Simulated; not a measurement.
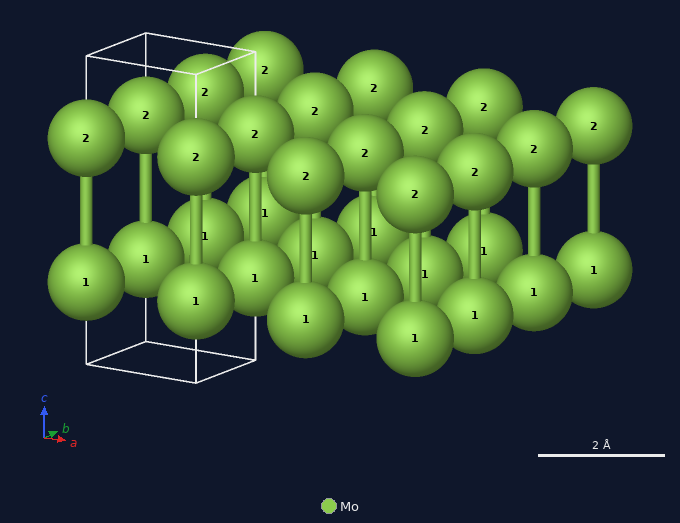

The structure as given in the input (ball-and-stick view of the cell of the calculation, repeated 3 × 3 × 1, seen slightly off an axis; atoms are numbered from 1 in the order of the input). An atom can appear more than once, as a periodic image.

**Run report: Mo, single-point calculation**

System: Mo (P-1, 2 atoms in the cell).
Method: DFT PBEsol, scalar-relativistic, plane waves, PAW, no spin polarisation.

The structure derives from a Materials Project entry. It belongs to a series of runs on one base structure; here: all atoms moved at random, sigma 0.05 A a component. Figures and captions count atoms from 1; the log counts them from 0 in places.

### What the program printed
```
Engine: dft, x86_64-unknown-linux-gnu
Pseudopotentials: kind: paw
Pseudopotential: Mo, paw, valence charge 14, recommended cutoff 420 eV (normal), Mo.paw
Functional definition: PBEsol
  exchange = pbesol_x
  correlation = pbesol_c
Crystal: 2 atoms, lattice volume = 32.461 Å³
Basis set: ecut = 420 eV, 659 PW (Γ), exchange–correlation on 40×40×72 points (8 copies of the dense FFT grid, shifted against one another)
Bands: 18, of which v1, the nominal top of the filled ones, is band 14 counted from 1 (13 counted from 0)
Symmetry: 2 space group operations
Space group: P-1 (ITA 2), of the structure as read, at distance tolerance 3.2e-5 Å
k-points: 580 of 1152
Non-local potential: Mo, projectors of the file, l = 0: 3, l = 1: 2, l = 2: 2, l = 3: 1
PAW form: soft (Blöchl's): semilocal exchange-correlation on the pseudo side does not see the compensation charge
PAW frozen core: Mo, regenerated for the run's functional, and the local potential with it (the file was generated under x = pbe(κ = 0.804, μ = 0.2195149727645171), c = pbe(β = 0.06672455060314922))
PAW one-centre angular grid: Mo, 590 points (default); XC on 64 Gauss nodes
Initial density: superposition of atomic densities (neutral atoms: chi_scale 0, normalization atom), corrected by the library's trained network
Initial wavefunctions: pseudopotential atomic-orbital guess
Functional: x = pbesol(κ = 0.804, μ = 0.12345679012345678), c = pbesol(β = 0.046)
SCF iter   1: F=—  HF=-9793.067004 eV  |F-HF|=—  |Δ(HF+E_count)|=         —  Δρ=1.22e-2  dr2=5.18e-2  ethr=1.77e-3  ⟨swp⟩=5.1  Hψ=48303  notcnv=0
preconditioner: auto → Kerker (q_TF=auto, 2.662 Å⁻¹)  [metal: Δε(μ)=0.002 eV  Ē_g=4.657 eV  σ=0.150 eV  W_gap=0.01  n_scr=10 (ndim 8)  ℏωp=22.6 eV  f_vac=0.000  D(μ)=2.06/eV (n_scr^D=22)]
SCF iter   2: F=—  HF=-9793.054703 eV  |F-HF|=—  |Δ(HF+E_count)|=   1.23e-2  Δρ=6.12e-3  dr2=1.65e-2  ethr=1.85e-4  ⟨swp⟩=1.0  Hψ=15080  notcnv=0
SCF iter   3: F=—  HF=-9793.050089 eV  |F-HF|=—  |Δ(HF+E_count)|=   4.61e-3  Δρ=9.34e-4  dr2=4.62e-4  ethr=5.88e-5  ⟨swp⟩=2.0  Hψ=13948  notcnv=0
SCF iter   4: F=—  HF=-9793.049967 eV  |F-HF|=—  |Δ(HF+E_count)|=   1.22e-4  Δρ=1.98e-4  dr2=2.67e-5  ethr=1.65e-6  ⟨swp⟩=2.0  Hψ=13723  notcnv=0
SCF iter   5: F=—  HF=-9793.049961 eV  |F-HF|=—  |Δ(HF+E_count)|=   5.66e-6  Δρ=4.51e-5  dr2=7.67e-7  ethr=9.54e-8  ⟨swp⟩=2.0  Hψ=13872  notcnv=0
SCF iter   6: F=-9793.049961 eV  HF=-9793.049961 eV  |F-HF|=1.02e-8  |Δ(HF+E_count)|=   1.63e-7  Δρ=9.32e-6  dr2=2.49e-8  ethr=3.57e-10  ⟨swp⟩=5.2  Hψ=45747  notcnv=0
SCF 1 converged in 6 iterations: F = -9793.049961 eV  dr2 = 2.49e-8
  greatest PAW one-centre occupation: 0.999 electrons in one spin orbital (limit 2), on the Mo atom at site 1 (counted from 0), in its partial waves of l = 0
```

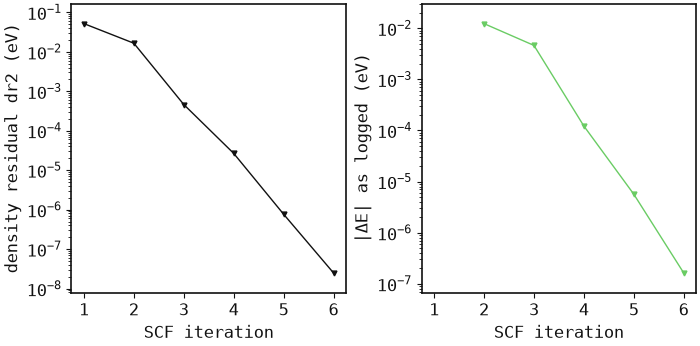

Convergence of the self-consistent field: density residual dr2 and size of the energy change against the SCF iteration. The residual falls at every step.

```
SCF converged after 6 iterations
Free energy (F): -9793.049961 eV
Harris-Foulkes:  -9793.049961 eV  (|F-HF|=1.02e-8)
Internal energy: -9793.025086 eV  (E = F + TS)
E sigma→0 (E₀):  -9793.037523 eV
Entropy (-TS):   -0.024875 eV (-12.438 meV/atom)
Fermi energy:    19.846535 eV
--- Per-component energies (eV) ---
  E_band       = -134.627070
  E_kinetic    = 886.254368
  E_local      = -1723.171386  (includes V_loc(G=0)·N_el)
  E_nonlocal   = 293.515924
  E_hartree    = 579.067943
  E_xc         = -364.653847
  E_vxc        = -456.785765  (∫ρ·V_xc dr)
  E_paw        = -6289.258613  (= ΣΔE_a)
  E_vpaw       = -292.574968  (= ΣTr[D̂ρ^β])
  E_aug_tail   = 0.000083  (compensation charges beyond the density's cutoff)
  E_ewald      = -3175.198156
  E_core_change = 0.418599  (= ΣΔE_core)
  E_smearing   = -0.024875  (= −TS)
  E_closure    = 0.000000  (closes the sum)
  Σ components = -9793.049961   (vs F -9793.049961, Δ=0.00e0)
--- Forces (eV/Å), atoms counted from 1 ---
  atom   1  Mo    -0.33132294     0.27226196    -1.44406615
  atom   2  Mo     0.33132294    -0.27226196     1.44406615
  max |Σ_I F_I| component: 0.00e0 eV/Å
--- Stress (GPa, compression-positive) ---
        3.162139      -0.251968       1.883017
       -0.251968       3.082717      -1.544219
        1.883017      -1.544220       0.955456
  P = ⅓ Tr σ = 2.4001 GPa (24.001 kbar)
--- Band table (eV; the first three rows and the last of 580) ---
  k-point 0: bands = ["-41.0511", "-40.6818", "-16.2516", "-14.3430", "-14.3426", "-14.1112", "-14.1053", "-13.9695", "13.0612", "15.4416", "16.3398", "18.9012", "18.9160", "19.8915", "19.9061", "20.3068", "20.3699", "20.4185"]
  k-point 1: bands = ["-41.0418", "-40.6918", "-16.1888", "-14.3374", "-14.3366", "-14.1217", "-14.1119", "-14.0419", "13.1799", "15.5729", "16.2176", "18.9292", "18.9432", "19.8552", "19.8688", "20.2403", "20.4725", "20.5286"]
  k-point 2: bands = ["-41.0170", "-40.7183", "-16.0153", "-14.3344", "-14.3197", "-14.2488", "-14.1295", "-14.1267", "13.4989", "15.5804", "16.3162", "19.0088", "19.0208", "19.7533", "19.7651", "19.9164", "20.7665", "20.8330"]
  k-point 579: bands = ["-40.7528", "-40.5523", "-15.6332", "-15.5348", "-15.3654", "-14.6010", "-14.4651", "-14.4573", "15.3967", "15.7242", "16.0515", "16.8348", "20.0127", "20.3156", "20.7970", "21.6491", "24.3755", "24.5772"]
```

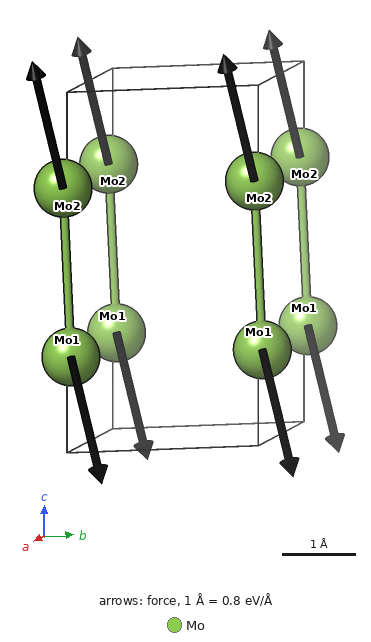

Forces on the atoms as black arrows (ball-and-stick view of the cell of the calculation, seen slightly off an axis; atoms are numbered from 1 in the order of the input). The largest act on Mo1, Mo2 (1.51 eV/Å). The geometry is not a stationary point of this energy.

This output came from the following input.

### Input
```yaml
crystal:
  lattice:
    - [2.7423354246, 0.0, 0.0]
    - [-1.3711677123, 2.3749321434, 0.0]
    - [0.0, 0.0, 4.9841421507]
  atoms:
    - { symbol: Mo, position: [-0.0099550399, 0.0181918322, 0.265118509] }
    - { symbol: Mo, position: [0.0099550399, -0.0181918322, 0.734881491] }
basis:
  ecutwfc: 420
kpoints:
  mp_grid: { grid: [12, 12, 8] }
hamiltonian:
  xc: pbesol
scf:
  occupations: { method: gaussian, width: 0.15 }
output:
  forces: true
  stress: true
  eigenvalues: true
```

Command:
```bash
dft run input.yaml --threads 2 --pin off --max-ram 5120MiB --backend cpu --events-out ev --progress --plain --runs-dir out
```

### Key numbers

| quantity | value |
| --- | --- |
| outcome | converged |
| space group (tolerance 0.01 Å) | P-1 (2) |
| electrons treated | 28 |
| free energy | −9793.0500 eV |
| Fermi energy | 19.847 eV |
| gap on the k-point mesh | none (metallic) |
| pressure | 2.40 GPa |
| largest force (length of the vector) | 1.506 eV/Å |
| hardware | 2 threads of AMD EPYC (Zen 5), 32 GiB of memory available, shared host |
| wall time | 2.5 s (CPU time 4.8 s) |
| peak memory | 0.59 GiB |
